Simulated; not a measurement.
# Charge states of O_i in Li₃VO₄

An O interstitial, placed in a void with 7 neighbours (O_i) in Li₃VO₄ (Pmn2₁), in a supercell of 64 atoms. The total energies were computed with r²SCAN, at geometries from PBEsol. Formation energies are given with chemical potentials of the pure elements. For O this is the O-rich limit, where the defect costs the least; other conditions shift all charge states alike. The solid line is the lowest formation energy, dotted lines continue each charge state, and the slope is the charge.

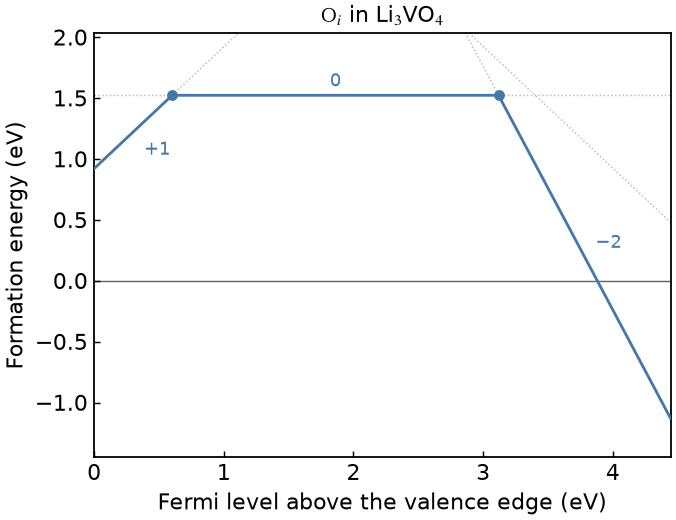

From the valence edge to the conduction edge the lowest charge state goes +1 → 0 → −2. The transition levels are ε(+1/0) = 0.60 eV and ε(0/−2) = 3.12 eV, counted from the valence edge. −1 is never the lowest state: the defect goes from 0 straight to −2, which is called negative-U behaviour. The formation energy is negative above about 3.9 eV; the crystal would take up the defect until the Fermi level leaves that range.

| charge state | formation energy at the valence edge (eV) | at the conduction edge (eV) |
| --- | --- | --- |
| +1 | 0.92 | 5.37 |
| 0 | 1.52 | 1.52 |
| −1 | 4.93 | 0.48 |
| −2 | 7.76 | −1.13 |

Charge states from +1 to −2 were run. Only this site was run; in some charge states another one may be lower. The corrections for finite cell size reach 0.59 eV. The gap is 4.45 eV in r²SCAN, as a rule still less than the measured one. Whether Li₃VO₄ takes this structure at room conditions isn't tested here.

Wall times in the study that this comes from, which may hold more runs than are used here, all on 4 threads of Arm Neoverse V1, shared host:

| run | level | formula | atoms | charge | k-mesh | cutoff | wall time |
| --- | --- | --- | --- | --- | --- | --- | --- |
| SCF | r2SCAN | Li24V8O33 | 65 | -2 | 1×1×1 | 500 eV | 34 s |
| SCF and fields at the nuclei | r2SCAN, spin-polarised | Li24V8O33 | 65 | -2 | 1×1×1 | 500 eV | 7.2 min |
| SCF and fields at the nuclei | r2SCAN, spin-polarised | Li24V8O33 | 65 | -1 | 1×1×1 | 500 eV | 96 s |
| SCF | r2SCAN | Li24V8O33 | 65 | 0 | 1×1×1 | 500 eV | 28 s |
| SCF and fields at the nuclei | r2SCAN, spin-polarised | Li24V8O33 | 65 | 0 | 1×1×1 | 500 eV | 100 s |
| SCF and fields at the nuclei | r2SCAN, spin-polarised | Li24V8O33 | 65 | +1 | 1×1×1 | 500 eV | 1.7 min |
| SCF | r2SCAN | Li3VO4 | 64 | 0 | 1×1×1 | 500 eV | 30 s |
| SCF and bands | r2SCAN | Li3VO4 | 16 | 0 | 5×5×6 | 500 eV | 100 s |
| place-levels (post-processing) | r2SCAN | Li24V8O33 | 65 | 0 | – | – | 0.39 s |

Each time is that of one step. Some steps read the files of earlier runs, which need not all be listed here.
